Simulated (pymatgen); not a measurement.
# X-ray and neutron powder patterns of CaZnSi₂O₆

CaZnSi₂O₆ in the monoclinic space group C2/c; a = 9.796 Å, b = 8.978 Å, c = 5.251 Å and β = 106.0°. The two patterns below are simulations from the same structure, for Cu Kα radiation (1.5418 Å) and neutrons of 1.5402 Å (without magnetic scattering). The axis Q = 4π sin θ/λ doesn’t depend on the wavelength, so lines of the same planes stand at the same place.

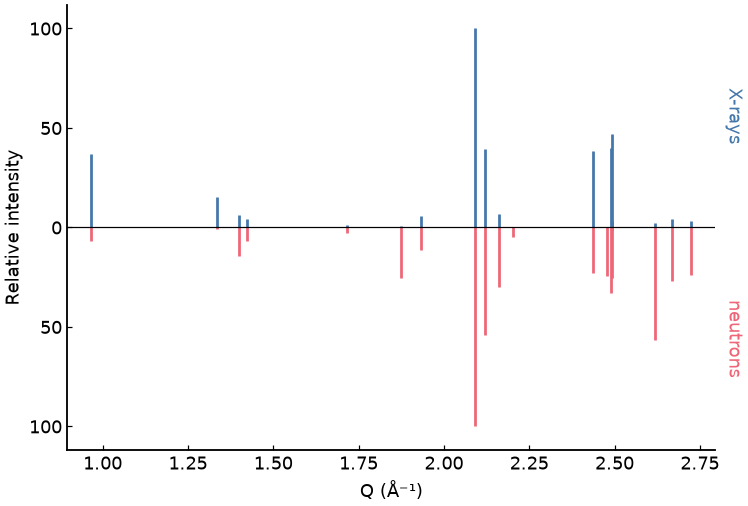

(221̄), at d = 3.005 Å, is the strongest line with both in the range shown. (131) goes from 2 % with X-rays to 56 % with neutrons. (110) goes from 37 % with X-rays to 7 % with neutrons. X-rays scatter from electrons, so Zn with 30 of them outweighs O with 8, and the atoms' scattering falls off towards high Q. Neutrons scatter from nuclei, without such a fall-off, and with scattering lengths that have nothing to do with the number of electrons: 5.7 fm for Zn, 4.7 fm for Ca, 4.1 fm for Si and 5.8 fm for O. Both patterns are scaled to their strongest line in the range shown; lines under about 0.5 % are missing.

Measured cost of the runs behind these results (pymatgen, CaZnSi2O6), all on 1 thread of Intel Xeon 6975P-C (Granite Rapids), shared host:

| run | wall time |
| --- | --- |
| X-ray powder pattern | 1.2 s |
| neutron powder pattern | 1.3 s |
